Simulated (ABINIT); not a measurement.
# Converging GW for AlN (P6_3mc) in ABINIT

Aim: raise bands and screening cutoff together for AlN (P6_3mc) and follow gap and time.

Calculated with ABINIT 10.8.3; LDA and many-body steps on it, plane waves.

The database entry behind the starting cell differs from later determinations by our own check (inner coordinate u about 0.002 short), so it need not match the best structure at ambient conditions.

### Step 1. Starting point

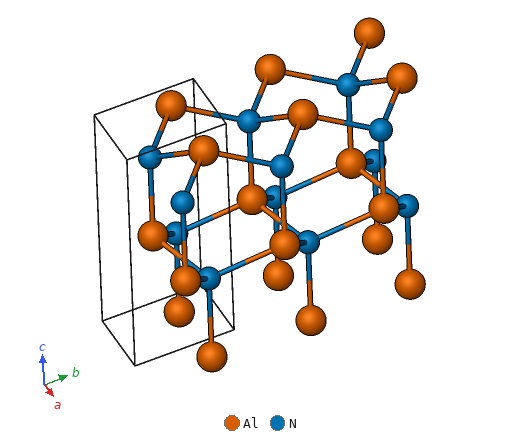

The cell as given, slightly off an axis (aluminium orange, nitrogen blue). 2×3×1 cells are drawn. Some periodic images of atoms are drawn too.

The cell and positions come from the Crystallography Open Database and are kept as given unless a step says otherwise.

### Step 2. Empty states on the mesh, 6×6×4 mesh, 775 bands

This step: ABINIT 10.8.3; DFT, LDA, plane waves, norm-conserving pseudopotentials.

The sums over transitions need many empty states on a uniform mesh; this step solves for them.

Contents of run.abi:

```
acell 3*1.0 Angstrom
rprim 
  3.113000000011 -0.000000000003 0.000000000000
  -1.556500000003 2.695937081992 0.000000000000
  0.000000000000 0.000000000000 4.981000000000
ntypat 2
znucl 13 7
natom 4
typat 1 1 2 2
xred 
  0.333333333333 0.666666666667 0.000000000000
  0.666666666667 0.333333333333 0.500000000000
  0.333333333333 0.666666666667 0.380000000000
  0.666666666667 0.333333333333 0.880000000000
pp_dirpath "pseudos"
pseudos "Al.upf, N.upf"
ecut 36
ngkpt 6 6 4
nshiftk 1
shiftk 0 0 0
kptopt 1
chksymbreak 0
irdden 1
istwfk *1
nband 775
prtvol 0
optdriver 6
gwr_task "HDIAGO"
paral_kgb 0
occopt 1
indata_prefix "in"
outdata_prefix "out"
tmpdata_prefix "tmp"
```

Launch:

```bash
> OMP_NUM_THREADS=1 mpirun -n 4 abinit run.abi > log
```

The log of the run:

```text
.Version 10.8.3 of ABINIT. v10.8.2 released Aug 2026.

 Symmetries : space group P6_3 m c (#186); Bravais hP (primitive hexag.)
[... echo of the input left out ...]
== DATASET  1 ==================================================================
-   mpi_nproc: 4, omp_nthreads: 1 (-1 if OMP is not activated)

--- !DatasetInfo
iteration_state: {dtset: 1, }
dimensions: {natom: 4, nkpt: 21, mband: 775, nsppol: 1, nspinor: 1, nspden: 1, mpw: 2934, }
cutoff_energies: {ecut:  36.0, pawecutdg:  -1.0, }
[...]
Direct band gap semiconductor
 Fundamental gap:     4.255 (eV)
   VBM:     5.659 (eV) at k: [ 0.0000E+00,  0.0000E+00,  0.0000E+00]
   CBM:     9.914 (eV) at k: [ 0.0000E+00,  0.0000E+00,  0.0000E+00]
 Direct gap:         4.255 (eV) at k: [ 0.0000E+00,  0.0000E+00,  0.0000E+00]

== END DATASET(S) ==============================================================
================================================================================

 -outvars: echo values of variables after computation  --------
           etotal      0.0000000000E+00
            nband         775
             nkpt          21
          spgroup         186
 [... the other variables as echoed above ...]

 Calculation completed.
```

The job ended after 2.2 min (4 MPI ranks of Arm Neoverse V2, shared host; peak memory 2.2 GiB; 8.6 min of CPU time).

This step gave:

| Quantity | Value |
| --- | --- |
| gap | 4.255 eV |
| k of the valence top | 0, 0, 0 |
| k of the conduction bottom | 0, 0, 0 |
| least direct gap | 4.255 eV |
| k points computed | 21 |
| lowest point of the top converged band, above the valence top | 381.3287 eV |

On this mesh the gap is 4.255 eV.

The density comes from a self-consistent run that is not shown.

### Step 3. Screening, 6×6×4 mesh, 102 bands, screening to 125.2 eV

The RPA dielectric matrix is built and inverted for each q.

This step: RPA screening on LDA, plane waves, norm-conserving pseudopotentials.

Changes to run.abi since step 2:

```diff
@@ -22,10 +22,11 @@
 chksymbreak 0
-irdden 1
 istwfk *1
-nband 775
-prtvol 0
-optdriver 6
-gwr_task "HDIAGO"
-paral_kgb 0
 occopt 1
+irdwfk 1
+optdriver 3
+nband 102
+ecuteps 4.6
+inclvkb 2
+awtr 1
+symchi 1
 indata_prefix "in"
```

The log of the run:

```text
.Version 10.8.3 of ABINIT. v10.8.2 released Aug 2026.

 Symmetries : space group P6_3 m c (#186); Bravais hP (primitive hexag.)
[... echo of the input left out ...]
== DATASET  1 ==================================================================
-   mpi_nproc: 4, omp_nthreads: 1 (-1 if OMP is not activated)

--- !DatasetInfo
iteration_state: {dtset: 1, }
dimensions: {natom: 4, nkpt: 21, mband: 102, nsppol: 1, nspinor: 1, nspden: 1, mpw: 2934, }
cutoff_energies: {ecut:  36.0, pawecutdg:  -1.0, }
electrons: {nelect:   1.60000000E+01, charge:   0.00000000E+00, occopt:   1.00000000E+00, tsmear:   1.00000000E-02, }

 SCREENING: Calculation of the susceptibility and dielectric matrices

 Based on a program developped by R.W. Godby, V. Olevano, G. Onida, and L. Reining.
 Incorporated in ABINIT by V. Olevano, G.-M. Rignanese, and M. Torrent.
.Using double precision arithmetic ; gwpc =  8

[... cell and pseudopotentials left out ...]
--------------------------------------------------------------------------------

 ==== K-mesh for the wavefunctions ====
 Number of points in the irreducible wedge :    21
[... list of points left out ...]
 Together with 12 symmetry operations and time-reversal symmetry
 yields   144 points in the full Brillouin Zone.

 ==== Q-mesh for the screening function ====
 Number of points in the irreducible wedge :    21
[... list of points left out ...]
 Together with 12 symmetry operations and time-reversal symmetry
 yields   144 points in the full Brillouin Zone.

 setmesh: FFT mesh size selected  =    20x   20x   36
          total number of points  =        14400

 vcoul_init : cutoff-mode = AUXILIARY_FUNCTION
 q-points for optical limit:   1
     1)      0.000010    0.000020    0.000030

- screening: taking advantage of time-reversal symmetry
- Maximum band index for partially occupied states nbvw = 8
- Remaining bands to be divided among processors   nbcw = 94
- Number of bands treated by each node ~23

 Number of electrons calculated from density =   16.0000; Expected =   16.0000
 average of density, n =  0.056718
 r_s =    1.6146
 omega_plasma =   22.9728 [eV]

 calculating chi0 at frequencies [eV] :
  1    0.000000E+00    0.000000E+00
  2    0.000000E+00    2.297283E+01

--------------------------------------------------------------------------------
  q-point number  1        q = ( 0.000000, 0.000000, 0.000000) [r.l.u.]
--------------------------------------------------------------------------------
[... chi0 elements left out ...]
 For q-point:  0.000010 0.000020 0.000030
  dielectric constant =   4.2976
  dielectric constant without local fields =   4.7140

  Average fulfillment of the sum rule on Im[epsilon] for q-point    1 :     80.86  [%]
[... wings left out ...]
  q-point number  2        q = ( 0.166667, 0.000000, 0.000000) [r.l.u.]
--------------------------------------------------------------------------------
[... chi0 elements left out ...]
  Average fulfillment of the sum rule on Im[epsilon] for q-point    2 :     89.06  [%]

 [... 19 further q-points ...]
```

It took 70 s on 4 MPI ranks; peak memory 1 GiB; 4.7 min of CPU time.

This step gave:

- ε∞ with local fields, on this mesh, along the program's q direction: 4.298
- the same without local fields: 4.714
- plasma frequency: 22.97 eV
- plane waves in the screening matrix: 135

Local fields lower ε∞ by 9 %.

### Step 4. 102 bands, 125.2 eV

The self-energy is evaluated for the states that the input lists, and the levels follow from it, in one-shot runs by the linearised quasiparticle equation.

This step: G0W0 on LDA, plane waves, norm-conserving pseudopotentials.

Changes to run.abi since step 3:

```diff
@@ -25,8 +25,21 @@
 irdwfk 1
-optdriver 3
+optdriver 4
 nband 102
+gwcalctyp 0
+ecutsigx 36
+symsigma 1
+nkptgw 4
+kptgw 
+  0.0000000000 0.0000000000 0.0000000000
+  0.5000000000 0.0000000000 0.0000000000
+  0.0000000000 0.0000000000 0.5000000000
+  0.5000000000 0.0000000000 0.5000000000
+bdgw 
+  6 10
+  7 10
+  5 10
+  7 10
 ecuteps 4.6
-inclvkb 2
-awtr 1
-symchi 1
+irdscr 1
+ppmodel 1
 indata_prefix "in"
```

The log of the run:

```text
.Version 10.8.3 of ABINIT. v10.8.2 released Aug 2026.

 Symmetries : space group P6_3 m c (#186); Bravais hP (primitive hexag.)
[... echo of the input left out ...]
== DATASET  1 ==================================================================
-   mpi_nproc: 4, omp_nthreads: 1 (-1 if OMP is not activated)

--- !DatasetInfo
iteration_state: {dtset: 1, }
dimensions: {natom: 4, nkpt: 21, mband: 102, nsppol: 1, nspinor: 1, nspden: 1, mpw: 2934, }
cutoff_energies: {ecut:  36.0, pawecutdg:  -1.0, }
electrons: {nelect:   1.60000000E+01, charge:   0.00000000E+00, occopt:   1.00000000E+00, tsmear:   1.00000000E-02, }

 SIGMA: Calculation of the GW corrections

 Based on a program developped by R.W. Godby, V. Olevano, G. Onida, and L. Reining.
 Incorporated in ABINIT by V. Olevano, G.-M. Rignanese, and M. Torrent.
.Using double precision arithmetic ; gwpc =  8

[... cell and pseudopotentials left out ...]
--------------------------------------------------------------------------------

 ==== K-mesh for the wavefunctions ====
 Number of points in the irreducible wedge :    21
[... list of points left out ...]
 Together with 12 symmetry operations and time-reversal symmetry
 yields   144 points in the full Brillouin Zone.

 ==== Q-mesh for screening function ====
 Number of points in the irreducible wedge :    21
[... list of points left out ...]
 Together with 12 symmetry operations and time-reversal symmetry
 yields   144 points in the full Brillouin Zone.

 vcoul_init : cutoff-mode = AUXILIARY_FUNCTION
 q-points for optical limit:   1
     1)      0.000010    0.000020    0.000030
 setmesh: FFT mesh size selected  =    27x   27x   54
          total number of points  =        39366

 Number of electrons calculated from density =   16.0000; Expected =   16.0000
 average of density, n =  0.056718
 r_s =    1.6146
 omega_plasma =   22.9728 [eV]

 === KS Band Gaps ===
  >>>> For spin  1
   Minimum direct gap =   4.2550 [eV], located at k-point      :   0.0000  0.0000  0.0000
   Fundamental gap    =   4.2550 [eV], Top of valence bands at :   0.0000  0.0000  0.0000
                                       Bottom of conduction at :   0.0000  0.0000  0.0000
 SIGMA fundamental parameters:
 PLASMON POLE MODEL  1
 number of plane-waves for SigmaX                 2863
 number of plane-waves for SigmaC and W            135
 number of plane-waves for wavefunctions          2863
 number of bands                                   102
 number of independent spin polarizations            1
 number of spinorial components                      1
 number of k-points in IBZ                          21
 number of q-points in IBZ                          21
 number of symmetry operations                      12
 number of k-points in BZ                          144
 number of q-points in BZ                          144
 number of frequencies for dSigma/dE                 9
 frequency step for dSigma/dE [eV]                0.25
 number of omega for Sigma on real axis              0
 max omega for Sigma on real axis  [eV]           0.00
 zcut for avoiding poles [eV]                     0.10

 EPSILON^-1 parameters (SCR file):
 dimension of the eps^-1 matrix on file            135
 dimension of the eps^-1 matrix used               135
 number of plane-waves for wavefunctions          2863
 number of bands                                   102
 number of q-points in IBZ                          21
 number of frequencies                               2
 number of real frequencies                          1
 number of imag frequencies                          1

 matrix elements of self-energy operator (all in [eV])

 Perturbative Calculation

--- !SelfEnergy_ee
iteration_state: {dtset: 1, }
kpoint     : [   0.000,    0.000,    0.000, ]
spin       : 1
KS_gap     :    4.255
QP_gap     :    5.732
Delta_QP_KS:    1.477
data: !SigmaeeData |
     Band     E0 <VxcDFT>   SigX SigC(E0)      Z dSigC/dE  Sig(E)    E-E0       E
        6   5.481 -16.803 -20.935   3.214   0.788  -0.268 -17.527  -0.724   4.757
        7   5.481 -16.803 -20.935   3.214   0.788  -0.268 -17.527  -0.724   4.757
        8   5.659 -16.908 -20.973   3.186   0.789  -0.268 -17.601  -0.693   4.966
        9   9.914 -12.746  -8.139  -3.648   0.818  -0.223 -11.962   0.784  10.698
       10  12.222 -11.101  -5.870  -4.189   0.827  -0.210 -10.240   0.860  13.082

--- !SelfEnergy_ee
iteration_state: {dtset: 1, }
kpoint     : [   0.500,    0.000,    0.000, ]
spin       : 1
KS_gap     :    6.364
QP_gap     :    7.963
Delta_QP_KS:    1.599
data: !SigmaeeData |
     Band     E0 <VxcDFT>   SigX SigC(E0)      Z dSigC/dE  Sig(E)    E-E0       E
        7   3.866 -14.832 -19.233   3.225   0.788  -0.268 -15.759  -0.927   2.939
[...]
--- !SelfEnergy_ee
iteration_state: {dtset: 1, }
kpoint     : [   0.000,    0.000,    0.500, ]
spin       : 1
KS_gap     :    6.945
QP_gap     :    8.689
Delta_QP_KS:    1.744
data: !SigmaeeData |
     Band     E0 <VxcDFT>   SigX SigC(E0)      Z dSigC/dE  Sig(E)    E-E0       E
[...]
--- !SelfEnergy_ee
iteration_state: {dtset: 1, }
kpoint     : [   0.500,    0.000,    0.500, ]
spin       : 1
KS_gap     :    6.595
QP_gap     :    8.255
Delta_QP_KS:    1.660
data: !SigmaeeData |
     Band     E0 <VxcDFT>   SigX SigC(E0)      Z dSigC/dE  Sig(E)    E-E0       E
[...]
8   4.299 -15.743 -20.221   3.346   0.787  -0.271 -16.633  -0.890   3.409
        9  10.894 -10.410  -5.562  -3.920   0.830  -0.205  -9.640   0.771  11.665
       10  10.894 -10.410  -5.562  -3.920   0.830  -0.205  -9.640   0.771  11.665

== END DATASET(S) ==============================================================
================================================================================

 -outvars: echo values of variables after computation  --------
           etotal      0.0000000000E+00
            nband         102
             nkpt          21
          spgroup         186
 [... the other variables as echoed above ...]

 Calculation completed.
```

Elapsed: 14 s, on 4 MPI ranks; peak memory 0.97 GiB.

This step gave:

```yaml
g0w0_gap_on_the_mesh: 5.732 eV
starting_gap_on_the_mesh: 4.255 eV
k_of_the_valence_top: 0, 0, 0
k_of_the_conduction_bottom: 0, 0, 0
z_at_the_valence_top: 0.789
z_at_the_conduction_bottom: 0.818
least_direct_g0w0_gap_on_the_computed_points: 5.732 eV
```

The gap on the mesh goes from 4.26 eV to 5.73 eV, a correction of +1.48 eV.

### Step 5. Screening, 6×6×4 mesh, 158 bands, screening to 170.3 eV

This step: RPA screening on LDA, plane waves, norm-conserving pseudopotentials.

Changes to run.abi since step 4:

```diff
@@ -25,21 +25,8 @@
 irdwfk 1
-optdriver 4
-nband 102
-gwcalctyp 0
-ecutsigx 36
-symsigma 1
-nkptgw 4
-kptgw 
-  0.0000000000 0.0000000000 0.0000000000
-  0.5000000000 0.0000000000 0.0000000000
-  0.0000000000 0.0000000000 0.5000000000
-  0.5000000000 0.0000000000 0.5000000000
-bdgw 
-  6 10
-  7 10
-  5 10
-  7 10
-ecuteps 4.6
-irdscr 1
-ppmodel 1
+optdriver 3
+nband 158
+ecuteps 6.26
+inclvkb 2
+awtr 1
+symchi 1
 indata_prefix "in"
```

The log of the run:

```text
.Version 10.8.3 of ABINIT. v10.8.2 released Aug 2026.

 Symmetries : space group P6_3 m c (#186); Bravais hP (primitive hexag.)
[... echo of the input left out ...]
== DATASET  1 ==================================================================
-   mpi_nproc: 4, omp_nthreads: 1 (-1 if OMP is not activated)

--- !DatasetInfo
iteration_state: {dtset: 1, }
dimensions: {natom: 4, nkpt: 21, mband: 158, nsppol: 1, nspinor: 1, nspden: 1, mpw: 2934, }
cutoff_energies: {ecut:  36.0, pawecutdg:  -1.0, }
electrons: {nelect:   1.60000000E+01, charge:   0.00000000E+00, occopt:   1.00000000E+00, tsmear:   1.00000000E-02, }

 SCREENING: Calculation of the susceptibility and dielectric matrices

 Based on a program developped by R.W. Godby, V. Olevano, G. Onida, and L. Reining.
 Incorporated in ABINIT by V. Olevano, G.-M. Rignanese, and M. Torrent.
.Using double precision arithmetic ; gwpc =  8

[... cell and pseudopotentials left out ...]
--------------------------------------------------------------------------------

 ==== K-mesh for the wavefunctions ====
 Number of points in the irreducible wedge :    21
[... list of points left out ...]
 Together with 12 symmetry operations and time-reversal symmetry
 yields   144 points in the full Brillouin Zone.

 ==== Q-mesh for the screening function ====
 Number of points in the irreducible wedge :    21
[... list of points left out ...]
 Together with 12 symmetry operations and time-reversal symmetry
 yields   144 points in the full Brillouin Zone.

 setmesh: FFT mesh size selected  =    20x   20x   36
          total number of points  =        14400

 vcoul_init : cutoff-mode = AUXILIARY_FUNCTION
 q-points for optical limit:   1
     1)      0.000010    0.000020    0.000030

- screening: taking advantage of time-reversal symmetry
- Maximum band index for partially occupied states nbvw = 8
- Remaining bands to be divided among processors   nbcw = 150
- Number of bands treated by each node ~37

 Number of electrons calculated from density =   16.0000; Expected =   16.0000
 average of density, n =  0.056718
 r_s =    1.6146
 omega_plasma =   22.9728 [eV]

 calculating chi0 at frequencies [eV] :
  1    0.000000E+00    0.000000E+00
  2    0.000000E+00    2.297283E+01

--------------------------------------------------------------------------------
  q-point number  1        q = ( 0.000000, 0.000000, 0.000000) [r.l.u.]
--------------------------------------------------------------------------------
[... chi0 elements left out ...]
 For q-point:  0.000010 0.000020 0.000030
  dielectric constant =   4.2862
  dielectric constant without local fields =   4.7152

  Average fulfillment of the sum rule on Im[epsilon] for q-point    1 :     88.07  [%]
[... wings left out ...]
  q-point number  2        q = ( 0.166667, 0.000000, 0.000000) [r.l.u.]
--------------------------------------------------------------------------------
[... chi0 elements left out ...]
  Average fulfillment of the sum rule on Im[epsilon] for q-point    2 :     93.11  [%]

 [... 19 further q-points ...]
```

The job ended after 2.3 min (4 MPI ranks; peak memory 1.4 GiB; 9 min of CPU time).

This step gave:

| Property | Result |
| --- | --- |
| ε∞ with local fields, on this mesh, along the program's q direction | 4.286 |
| the same without local fields | 4.715 |
| plasma frequency | 22.97 eV |
| plane waves in the screening matrix | 221 |

(Part 1 of 2 ends here.)

[Paths, hosts, dates, memory and timing lines, banners, echoed tables and standing remarks are left out of the program output.]

[Logs are printed without paths, hosts, clocks, repeated set-up lines and the standing remarks that a program may print on its own settings, such as how far it seeks lower states.]

[Runs of the session that timed out or met a known fault of the program may be left out.]

[Hosts, paths, dates, database ids (printed as entryN), source tags and the programs' standing remarks are cut or masked in the printed files.]

[G0W0 gaps are taken among the corrected bands and points alone; a level outside them can change the order at an edge.]

[Where the unnamed code stands beside ABINIT at settings called matched, ABINIT's density can come from a denser mesh and the files from another edition; pairs whose starting gaps differed by over 0.03 eV were left out, so agreement reads better than it is.]
